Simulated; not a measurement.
# The band structure of GaP by LDA and HSE06

GaP (space group F4̄3m, No. 216); a = 5.451 Å. The same cell and path were run with LDA and HSE06. Each set has its zero at its own valence-band top.

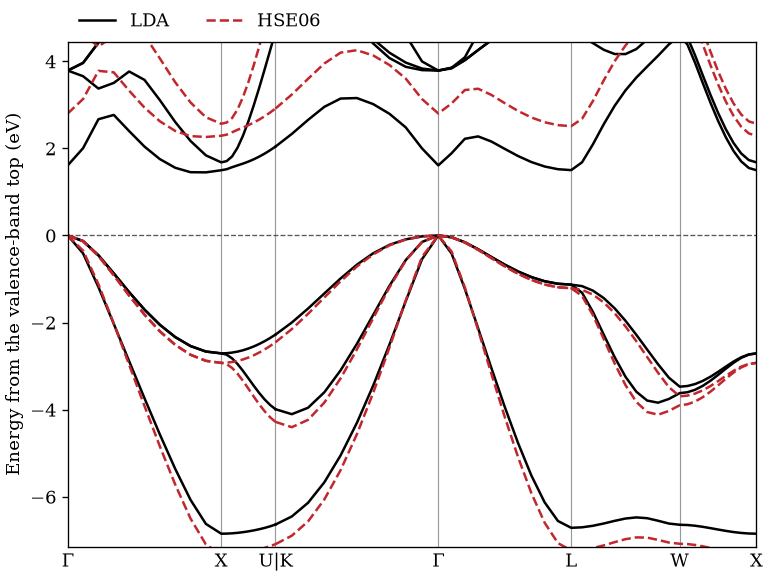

```
functional  gap on the path (eV)  smallest vertical gap (eV)  valence top                               conduction bottom
       LDA                  1.45                        1.61            Γ  between X and Γ (about 10 % of the way from X)
     HSE06                  2.26                        2.80            Γ  between X and Γ (about 10 % of the way from X)
```

HSE06 gives the widest gap on this path, 2.26 eV, and LDA the narrowest, 1.45 eV: 0.81 eV apart. Both band edges stay at the same points.

Unless a measurement is named, the values are calculated.

Run times and hardware (SCF and bands, GaP, 2 atoms, cutoff 420 eV), all on 12 threads of Arm Neoverse V2, shared host:

| level | k-mesh | wall time |
| --- | --- | --- |
| LDA | 8×8×8 | 1.9 s |
| HSE06 | 6×6×6 | 64 s |
